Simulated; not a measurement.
# Monolayer SiS2, strain -3 %: surface electronic structure, part 2 of 2

Wanted: the bands by layer, the work function or ionisation potential, and valence spectra of monolayer SiS2, strain -3 %.

DFT, PBEsol, plane-wave PAW, scalar-relativistic; PAW set soft_1.

So far, gap on the k-mesh (eV): step 2 (relaxation) 3.30.

## (3) Bands by layer

The main run: bands along the zone's path, the projected DOS and the planar potential.

The input, input.yaml:

```yaml
crystal:
  lattice:
    - [7.7084505237, 0.0, 0.0]
    - [0.0, 5.7031840398, 0.0]
    - [0.0, 0.0, 18.0191747658]
  atoms:
    - { symbol: S, position: [0.3636732247, 0.6724090298, 0.5858964155] }
    - { symbol: S, position: [0.1363267753, 0.1724090298, 0.5858964155] }
    - { symbol: S, position: [0.8890012329, 0.6866018538, 0.575760335] }
    - { symbol: S, position: [0.6109987671, 0.1866018538, 0.575760335] }
    - { symbol: Si, position: [0.1344072478, 0.8254068217, 0.5416211661] }
    - { symbol: Si, position: [0.3655927522, 0.3254068217, 0.5416211661] }
    - { symbol: Si, position: [0.6344072478, 0.1431952413, 0.4583788339] }
    - { symbol: Si, position: [0.8655927522, 0.6431952413, 0.4583788339] }
    - { symbol: S, position: [0.3890012329, 0.2820002092, 0.424239665] }
    - { symbol: S, position: [0.1109987671, 0.7820002092, 0.424239665] }
    - { symbol: S, position: [0.8636732247, 0.2961930332, 0.4141035845] }
    - { symbol: S, position: [0.6363267753, 0.7961930332, 0.4141035845] }
kpoints:
  mp_grid: { grid: [4, 6, 1] }
scf:
  occupations: { method: fermi_dirac, width: 0.02 }
  n_extra_bands: 17
hamiltonian:
  xc: pbesol
  pseudopotentials: { kind: paw, paw: { folder: soft_1 }, xc_functional: pbe }
output:
  forces: true
  write_potential: true
  volumetric_format: []
  dos:
    projected: true
    de: 0.05
    e_range: [-30, 12]
    method: { smearing: { sigma: 0.12, scheme: gaussian } }
  eigenstates:
    kpoints:
      - [0.5, 0.0, 0.0]
      - [0.4375, 0.0, 0.0]
      - [0.375, 0.0, 0.0]
      - [0.3125, 0.0, 0.0]
      - [0.25, 0.0, 0.0]
      - [0.1875, 0.0, 0.0]
      # [... 28 more points ...]
      - [0.5, 0.1, 0.0]
      - [0.5, 0.05, 0.0]
    e_range: [-8.0, 6.0]
    unfold:
      supercell_matrix: [[1, 0, 0], [0, 1, 0], [0, 0, 1]]
      layers:
        axis: 3
        edges: [0.192118, 0.429372, 0.466702, 0.533298, 0.570627, 0.807881]
```

On the command line:

```
dft run input.yaml --threads 4 --pin off --max-ram 11264MiB --backend cpu --events-out ev --progress --plain --runs-dir out
```

Numbers of over 12 decimals in the logs are rounded to 6 here.

What it wrote:

```text
[...]
Crystal: 12 atoms, lattice volume = 792.172 Å³
Basis set: ecut = 420 eV, 15451 PW (Γ), exchange–correlation on 108×80×250 points (8 copies of the dense FFT grid, shifted against one another)
Bands: 49, of which v1, the nominal top of the filled ones, is band 32 counted from 1 (31 counted from 0)
Symmetry: 4 space group operations
[...]
k-points: 12 of 24
[...]
SCF iter   1: F=—  HF=-9574.832464 eV  |F-HF|=—  |Δ(HF+E_count)|=         —  Δρ=2.58e-2  dr2=5.60e0  ethr=3.10e-3  ⟨swp⟩=11.2  Hψ=4190  notcnv=0  defer=39
[...]
SCF iter   9: F=-9572.983155 eV  HF=-9572.983155 eV  |F-HF|=2.66e-10  |Δ(HF+E_count)|=   7.43e-9  Δρ=1.05e-6  dr2=1.05e-8  ethr=1.56e-10  ⟨swp⟩=11.0  Hψ=4132  notcnv=0
SCF 1 converged in 9 iterations: F = -9572.983155 eV  dr2 = 1.05e-8
[...]
NSCF: frozen V_eff on 36 k-points
SCF converged after 9 iterations
Free energy (F): -9572.983155 eV
[...]
Internal energy: -9572.983155 eV  (E = F + TS)
E sigma→0 (E₀):  -9572.983155 eV
Fermi energy:    -1.412797 eV
[...]
--- Forces (eV/Å), atoms counted from 1 ---
  atom   1  S     -0.00316837    -0.00841194     0.04082421
  atom   2  S      0.00316837    -0.00841194     0.04082421
  atom   3  S      0.00259283     0.01121550     0.01556873
  atom   4  S     -0.00259283     0.01121550     0.01556873
  atom   5  Si    -0.00141108     0.00756790    -0.00338312
  atom   6  Si     0.00141108     0.00756790    -0.00338312
  atom   7  Si    -0.00141108    -0.00756790     0.00338312
  atom   8  Si     0.00141108    -0.00756790     0.00338312
  atom   9  S      0.00259283    -0.01121550    -0.01556873
  atom  10  S     -0.00259283    -0.01121550    -0.01556873
  atom  11  S     -0.00316837     0.00841194    -0.04082421
  atom  12  S      0.00316837     0.00841194    -0.04082421
  max |Σ_I F_I| component: 3.47e-18 eV/Å
--- Band table (eV; the first three rows and the last of 12) ---
  k-point 0: bands = [... 28 lower, -3.4579, -3.4002, -3.2351, -3.1426, 0.2820, 0.4936, 0.9559, 1.2479, ... 13 higher]
  k-point 1: bands = [... 28 lower, -3.5537, -3.4712, -3.4411, -3.3127, 0.3376, 0.5245, 0.9304, 1.3314, ... 13 higher]
  k-point 2: bands = [... 28 lower, -3.6191, -3.4350, -3.3838, -3.3826, 0.4056, 0.4355, 0.5562, 1.1261, ... 13 higher]
  k-point 11: bands = [... 28 lower, -3.4652, -3.4652, -3.0965, -3.0965, 0.9250, 0.9250, 1.0762, 1.0762, ... 13 higher]
```

It took 72 s on 4 threads of AMD EPYC (Zen 3), shared host; peak memory 1.6 GiB; 4.4 min of CPU time.

Numbers from this step:

* free energy: -9572.9832 eV
* Fermi energy: -1.413 eV
* gap on the k-mesh: 3.249 eV
* zero of energy: valence-band maximum
* share of occupied states in no projected shell: 0.0157 of the occupied states in the window
* ionisation potential, upper face: 6.415 eV
* upper vacuum level less the lowest empty level (Kohn–Sham affinity): 3.182 eV
* ionisation potential, lower face: 6.415 eV
* gap on the path: 3.233 eV

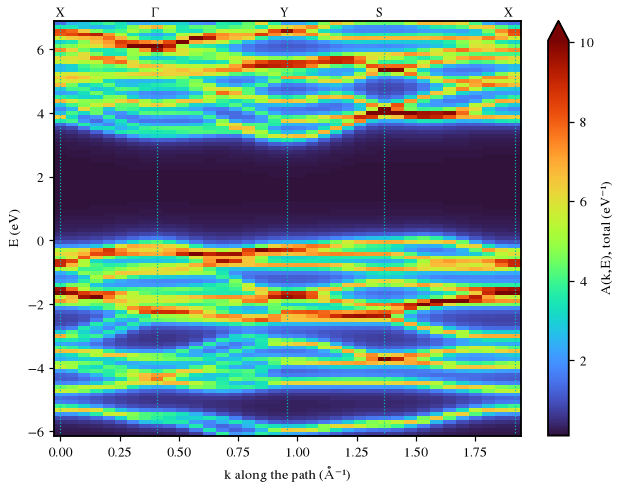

A(k,E), total over k along the path and E. Zero: valence-band maximum.

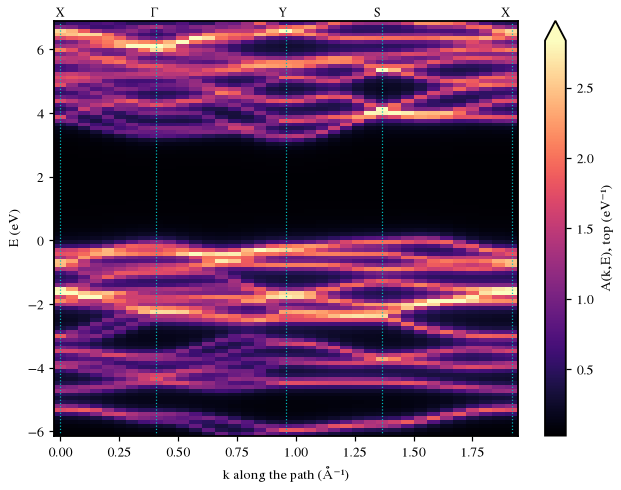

A(k,E), top over k along the path and E. Zero: valence-band maximum.

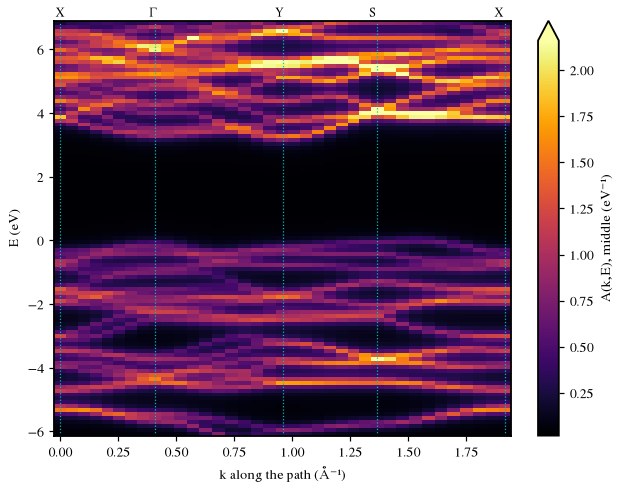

A(k,E), middle over k along the path and E. Zero: valence-band maximum.

Peaks of A(k,E) at the labelled points: for each region the eleven nearest the zero at most, each over 6 % of that point's highest, and the highest may be left out; weight and spread sum the levels within three half widths or 0.3 eV, so near peaks share levels. Peaks of the spectral function, the first 40 of 132 rows:

```csv
point,weight on,E (eV),A (1/eV),weight near the peak,rms spread of levels (eV)
X,total,-4.67,6.743,2,0
X,total,-3.93,6.922,2,0
X,total,-3.47,7.04,2,0
X,total,-3.01,6.871,2,0
X,total,-1.91,7.665,4,0.143
X,total,-1.59,11.01,4,0.05
X,total,-0.79,9.009,4,0.076
X,total,-0.69,9.185,4,0.076
X,total,-0.35,7.355,2,0
X,total,3.87,6.719,2,0
X,total,4.39,6.995,2,0
X,top,-4.67,1.486,0.434,0
X,top,-3.93,1.852,0.538,0
X,top,-3.47,1.728,0.486,0
X,top,-3.01,1.836,0.536,0
X,top,-1.91,2.263,1.201,0.143
X,top,-1.61,3.248,1.179,0.05
X,top,-0.79,2.434,1.078,0.076
X,top,-0.69,2.503,1.078,0.076
X,top,-0.35,2.155,0.592,0
X,top,3.87,1.775,0.53,0
X,top,4.39,1.719,0.487,0
X,middle,-4.67,1.366,0.406,0
X,middle,-3.93,1.075,0.306,0
X,middle,-3.47,1.203,0.343,0
X,middle,-3.01,1.215,0.356,0
X,middle,-1.93,1.311,0.505,0.127
X,middle,-1.55,1.432,0.478,0.045
X,middle,-0.81,1.018,0.448,0.076
X,middle,-0.69,1.02,0.448,0.076
X,middle,-0.37,0.688,0.4,0.154
X,middle,3.87,1.965,0.594,0
X,middle,4.39,1.606,0.458,0
Γ,total,-3.63,4.639,2,0.076
Γ,total,-2.45,5.001,4,0.114
Γ,total,-2.21,9.565,5,0.177
Γ,total,-1.91,5.663,3,0.169
Γ,total,-1.77,5.488,3,0.151
Γ,total,-1.57,4.623,2,0.107
Γ,total,-0.97,6.442,3,0.098
```

The DOS has structure finer than the step of the table below, so its rows give means over 2 eV, whole bins alone (the curve runs from -16.1 to 6.36 eV). Peaks (eV: height): total -11.9: 16.0, -1.8: 14.7, -0.7: 13.8, 5.8: 12.6; S 3p -3.9: 5.83, -3.4: 5.95, -1.8: 12.7, -0.7: 12.9; S 3s -13.7: 2.93, -11.8: 11.9, -5.5: 1.77; Si 3p -11.9: 4.02, -4.5: 3.00, 5.1: 3.84, 5.7: 5.13; Si 3s -13.8: 1.85, -6.8: 1.92, 3.6: 1.39, 4.0: 2.29.

DOS against E, zero at the valence-band maximum; means over each step; values in states/eV/cell:

```csv
E (eV),total,S 3p,S 3s,Si 3p,Si 3s
-14,2.20,0.152,1.12,0.191,0.710
-12,5.80,0.109,4.11,1.32,0.228
-10,0,0,0,0,0
-8,0.976,0.411,0.0769,0.0498,0.426
-6,3.02,1.34,0.708,0.212,0.718
-4,6.10,3.76,0.356,1.81,0.0689
-2,8.09,6.72,0.366,0.778,0.0462
0,5.81,5.46,0.0563,0.124,0.0217
2,9.9e-4,2.4e-4,8.4e-5,3.9e-4,1.2e-4
4,6.65,2.18,0.356,1.79,1.18
```

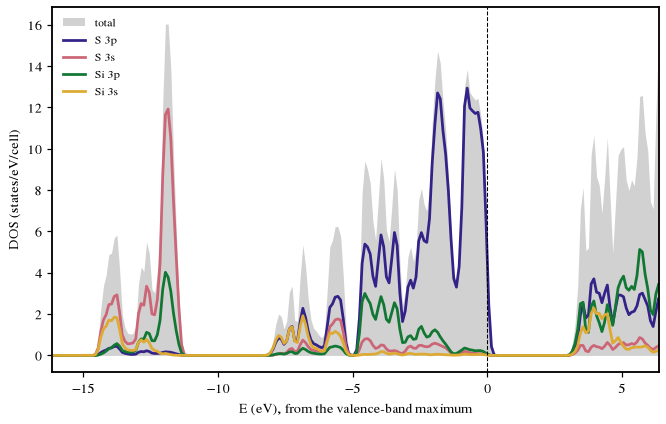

DOS against E.

This run's widths, added to any smearing of the DOS itself: Gaussian 0.2 eV, Lorentzian 0.1 eV plus 0.05 an eV of depth. Intensity against binding energy, zero at the valence-band maximum; values in % of the maximum within 13 eV:

```csv
binding energy (eV),21.2 eV,100 eV,1486.7 eV,5414.7 eV,9251.7 eV
-1,1.60,1.76,1.20,0.593,0.481
0,46.3,46.1,26.6,9.43,6.26
1,61.1,61.9,36.7,13.9,9.68
2,80.2,86.0,54.7,24.4,18.8
3,30.6,36.2,24.3,12.3,10.1
4,40.7,50.8,33.9,17.4,14.4
5,12.0,17.1,15.8,11.1,10.2
6,12.4,20.7,25.4,20.7,19.8
7,11.4,18.6,22.6,18.1,17.1
8,3.84,6.51,8.10,6.53,6.18
9,0.744,2.26,3.53,3.23,3.16
10,0.389,3.14,5.80,5.64,5.61
11,-,11.2,22.5,22.4,22.4
12,-,47.7,95.8,95.7,95.7
13,-,20.9,41.1,40.5,40.3
14,-,18.9,37.8,36.9,36.6
15,-,4.23,8.41,8.22,8.16
16,-,1.52,2.95,2.88,2.85
```

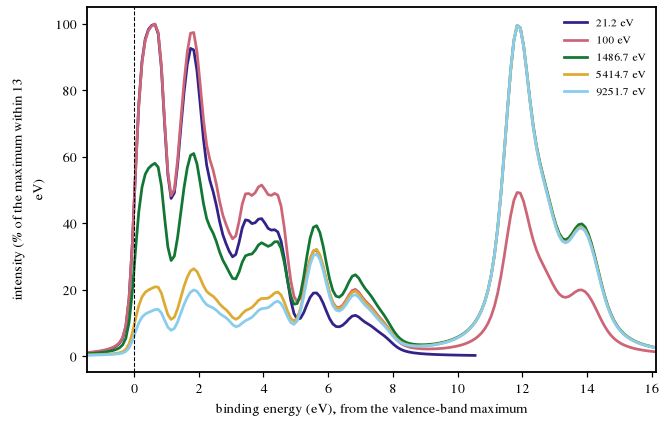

Intensity against binding energy.

Maxima picked by a test of local sharpness, so broad peaks and shoulders can be missing; peaks within 0.45 eV of a curve's cut are left out. Valence peaks, by row:

```csv
photon energy (eV),binding energy (eV),height (% of the maximum within 13 eV),main shell,its share (%)
21.2,6.818,12.4,S 3p,89.82
21.2,5.618,19.23,S 3p,93.48
21.2,3.918,41.61,S 3p,93.7
21.2,3.468,41.28,S 3p,94.38
21.2,1.768,93.25,S 3p,98.78
21.2,0.618,100,S 3p,99.6
100,13.82,20.06,S 3s,62.67
100,11.87,49.58,S 3s,81.07
100,6.818,20.24,S 3p,53.82
100,5.618,32.11,S 3p,54.65
100,4.368,49.13,S 3p,70.67
100,3.918,51.66,S 3p,73.66
100,3.468,49.23,S 3p,77.3
100,1.818,98.13,S 3p,91.32
100,0.618,100,S 3p,97.25
1487,13.82,39.93,S 3s,74.51
1487,11.87,100,S 3s,95.08
1487,6.818,24.64,Si 3s,39.85
1487,5.618,39.53,S 3s,53.97
1487,4.418,34.72,S 3p,55.48
1487,3.918,34.19,S 3p,62.21
1487,1.818,61.34,S 3p,81.69
1487,0.668,58.12,S 3p,93.23
5415,13.82,39,S 3s,78.31
5415,11.87,100,S 3s,97.57
5415,6.818,19.73,Si 3s,46
5415,5.618,32.39,S 3s,67.61
5415,4.418,19.43,S 3s,58.4
5415,1.818,26.38,S 3p,61.05
5415,0.668,21.02,S 3p,82.87
9252,13.82,38.68,S 3s,79.31
9252,11.87,100,S 3s,98.02
9252,6.818,18.65,Si 3s,46.99
9252,5.618,30.94,S 3s,71.1
9252,4.418,16.64,S 3s,68.48
9252,1.868,20.02,S 3p,48.16
9252,0.718,14.24,S 3p,73.73
```

From the valence-band maximum. Planar mean, electrostatic potential against z:

```csv
z (Å),"planar mean, electrostatic potential (eV)"
0,6.42
2,6.42
4,6.41
6,6.08
8,-6.46
10,-6.27
12,6.06
14,6.41
16,6.42
```

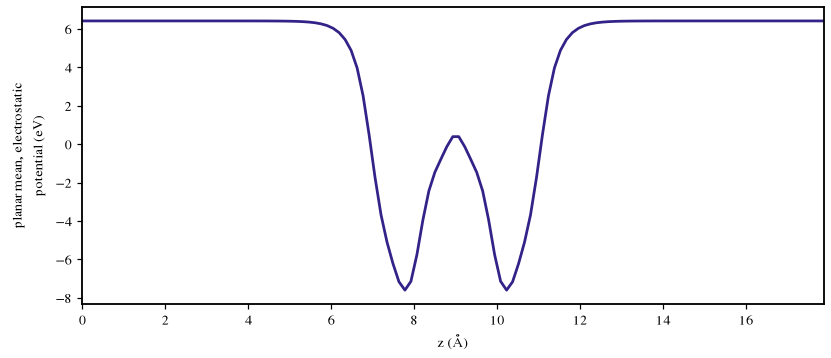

Planar mean, electrostatic potential, plotted against z.

The intensity has structure finer than the step of the table below, so its rows give means over 2 eV, whole bins alone (the curve runs from -16.1 to 1.46 eV). Peaks (eV: height): S K-beta -0.7: 99.9; S K-beta, E along x -1.8: 87.6; S K-beta, E along y -0.5: 118; S K-beta, E along z -1.5: 123; S L2,3 -11.9: 99.9, -5.6: 20.8.

Shapes are the site's partial DOS without matrix elements, which overweights lines from ligand s bands. Intensity against emission energy less the core level's binding energy, zero at the valence-band maximum; means over each step; 7 of 10 lines; values in % of the unpolarised maximum:

```csv
emission energy less the core level's binding energy (eV),S K-beta,"S K-beta, E along x","S K-beta, E along y","S K-beta, E along z","S L2,3",Si K-beta,"Si K-beta, E along x"
-14,1.91,1.94,1.43,2.35,28.7,18.1,23.1
-12,1.86,1.95,1.68,1.97,73.3,52.4,56.5
-10,1.72,1.80,1.87,1.48,9.75,11.4,11.3
-8,7.38,8.04,9.87,4.23,4.17,7.51,8.45
-6,19.6,21.4,19.0,18.6,14.8,22.9,25.3
-4,45.7,52.3,42.6,42.2,9.73,84.8,78.2
-2,82.9,78.9,71.8,97.9,8.38,48.3,40.6
0,61.2,49.0,74.2,60.4,1.67,10.7,10.8
```

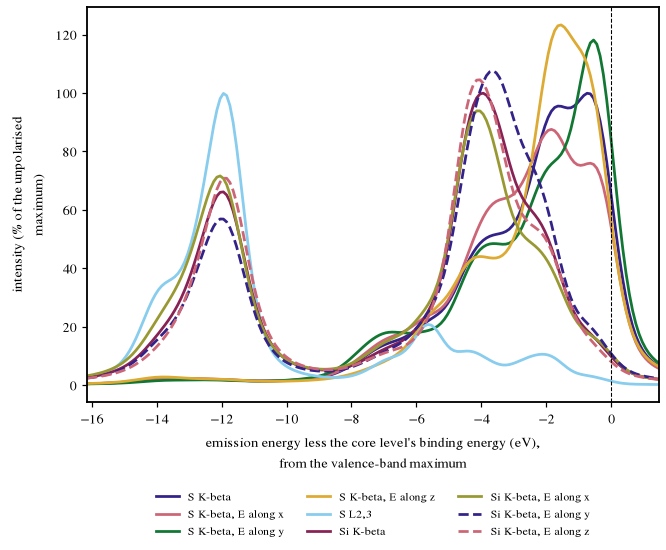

Intensity against emission energy less the core level's binding energy.

The spectra weight each projected shell by its atomic cross section (Dirac–Hartree–Slater) and angular factor, for unpolarised light with the analyser at 54.7° from the beam. Broadening, on top of any smearing of the DOS itself: a Gaussian of 0.2 eV and a Lorentzian of 0.1 eV plus 0.05 times the binding energy (full widths), Fermi edge at 300 K. Each atom is damped by exp[−depth/(λ cos θ)], θ = 30° from the normal, λ from the universal curve. Curves are cut 10 eV under the photon energy, above any shell that the free atom's threshold puts out of reach, or at the lower edge of the window: 10.6 eV at 21.2 eV, 16.2 eV at 100 eV, 16.2 eV at 1486.7 eV, 16.2 eV at 5414.7 eV and 16.2 eV at 9251.7 eV. Dipole terms alone, which is rough above 3 keV; no background, satellites or final-state effects.

Share of each shell in the spectrum's area (%), by photon energy:

```csv
shell,21.2 eV,100 eV,1486.7 eV,5414.7 eV,9251.7 eV
S 3s,0.0,22.2,51.9,71.9,77.3
S 3p,97.0,64.7,35.8,15.5,10.1
Si 3s,0.8,4.5,9.2,11.5,11.8
Si 3p,2.2,8.6,3.1,1.2,0.7
```

Cross sections used, in Mb an electron:

```csv
shell,21.2 eV,100 eV,1486.7 eV,5414.7 eV,9251.7 eV
S 3s,-,0.12,9.8e-4,4.3e-5,1.0e-5
S 3p,1.1,0.13,2.5e-4,3.5e-6,5.0e-7
Si 3s,0.13,0.076,5.3e-4,2.1e-5,4.8e-6
Si 3p,0.15,0.070,8.8e-5,1.1e-6,1.4e-7
```

Regions along c: top from 10.3 to 14.6 Å, middle from 8.4 to 9.6 Å. The top region's edge passes close to a layer, so the weights are only a guide.

States with weight above 0.08 nearest the zero at X of the zone, within the window kept, -6.3 to 6.9 eV (levels that the program groups as degenerate share a row):

```csv
E (eV),"weight, total","weight, top","weight, middle"
-3.92,2.00,0.54,0.31
-3.46,2.00,0.49,0.34
-3.00,2.00,0.54,0.36
-1.92,2.00,0.59,0.37
-1.64,2.00,0.61,0.14
-1.54,2.00,0.57,0.34
-0.82,2.00,0.53,0.23
-0.66,2.00,0.54,0.22
-0.35,2.00,0.59,0.18
3.86,2.00,0.53,0.59
```

States with weight above 0.08 nearest the zero at Γ of the zone, within the window kept, -6.3 to 6.9 eV (levels that the program groups as degenerate share a row):

```csv
E (eV),"weight, total","weight, top","weight, middle"
-1.92,1.00,0.26,0.16
-1.76,1.00,0.30,0.14
-1.55,1.00,0.32,0.16
-1.05,1.00,0.29,0.10
-0.95,1.00,0.27,0.14
-0.81,1.00,0.29,0.09
-0.41,1.00,0.28,0.11
-0.35,1.00,0.30,0.10
-0.19,1.00,0.27,0.10
-0.10,1.00,0.26,0.11
```

States with weight above 0.08 nearest the zero at Y of the zone, within the window kept, -6.3 to 6.9 eV (levels that the program groups as degenerate share a row):

```csv
E (eV),"weight, total","weight, top","weight, middle"
-3.20,2.00,0.51,0.36
-2.46,2.00,0.51,0.38
-2.23,2.00,0.58,0.16
-1.78,2.00,0.56,0.37
-1.65,2.00,0.57,0.19
-0.79,2.00,0.58,0.23
-0.35,2.00,0.56,0.21
-0.21,2.00,0.59,0.15
3.25,2.00,0.43,0.46
3.79,2.00,0.55,0.40
```

States with weight above 0.08 nearest the zero at S of the zone, within the window kept, -6.3 to 6.9 eV (levels that the program groups as degenerate share a row):

```csv
E (eV),"weight, total","weight, top","weight, middle"
-3.79,2.00,0.46,0.43
-3.68,2.00,0.47,0.46
-2.44,2.00,0.55,0.25
-2.30,2.00,0.57,0.23
-2.02,2.00,0.59,0.26
-1.31,2.00,0.59,0.31
-0.90,2.00,0.59,0.19
-0.42,2.00,0.55,0.21
-0.05,2.00,0.57,0.17
3.97,2.00,0.55,0.45
```

The largest force component on a free atom is 0.041 eV/Å, a little over the usual target of 0.03 eV/Å.

## (4) What came out

| Quantity | Value |
| --- | --- |
| ionisation potential | 6.42 eV |
| electron affinity (Kohn–Sham) | 3.18 eV |

**Reading.** The valence top of monolayer SiS2, strain -3 % lies 6.42 eV below the vacuum and the lowest empty level 3.18 eV. At 21.2 eV the valence spectrum has its highest listed peaks within 10.2 eV at 0.6 eV (S 3p), 1.8 eV (S 3p), 3.5 eV (S 3p) and 3.9 eV (S 3p). At 1486.7 eV the valence spectrum has its highest listed peaks within 13 eV at 0.7 eV (S 3p), 1.8 eV (S 3p), 4.4 eV (S 3p), 5.6 eV (S 3s) and 11.9 eV (S 3s). The shell named is the one with most of the intensity, cross sections included, not always the one with most states there. In the main run, from 1486.7 eV towards hard X-rays the S 3s share grows by 25 points, as its cross section falls more slowly with photon energy than those of the shells it gains on. The structure comes from a computed Materials Project entry, not from a measurement. The strain counts from the parent's lattice, not from this functional's own. Where the k-mesh misses a band edge that the path finds, ionisation potential and affinity are moved to the path's edges (step: bands). The affinity uses the Kohn–Sham gap, which is too small, so the true affinity is lower and the true ionisation potential usually higher.

[Logs are printed without paths, hosts, clocks, repeated set-up lines and the standing remarks that a program may print on its own settings, such as how far it seeks lower states.]

[Hosts, paths, dates, database ids (printed as entryN), source tags and the programs' standing remarks are cut or masked in the printed files.]

[Maps of the electrostatic potential energy from the program leave out the sawtooth potential of an applied field or a dipole correction, so their vacuum need not be flat; work functions include it.]
